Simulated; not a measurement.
# Relaxation around H on the F site in ScF₃

H on the F site in ScF₃, a crystal with space group R3̄c: neutral, in a supercell of 64 atoms. The atoms were relaxed with PBEsol.

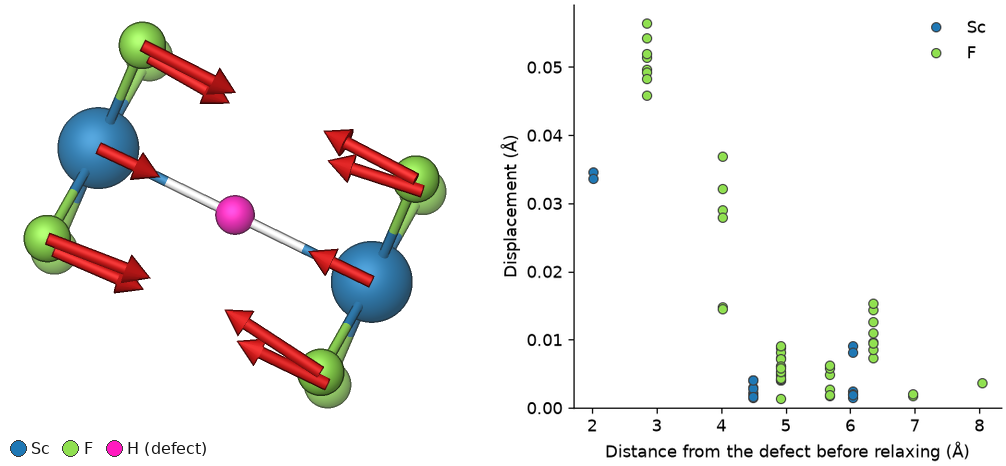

Left: the surroundings of the defect before relaxing, with arrows 27 times as long as the displacements. Right: how far each other atom moves.

The nearest neighbours of the H atom are two Sc. Their distance from it shrinks from 2.01 to 1.98 Å on average. The largest displacement of another atom is 0.06 Å; beyond 5.7 Å, half the shortest distance between a defect and its periodic image, no atom moves by more than 0.02 Å.

Cost of the run (relaxation of atoms, PBEsol, Sc16HF47, 64 atoms, k-mesh 1×1×1, cutoff 420 eV): 60 s of wall time on 4 threads of Arm Neoverse V1, shared host.
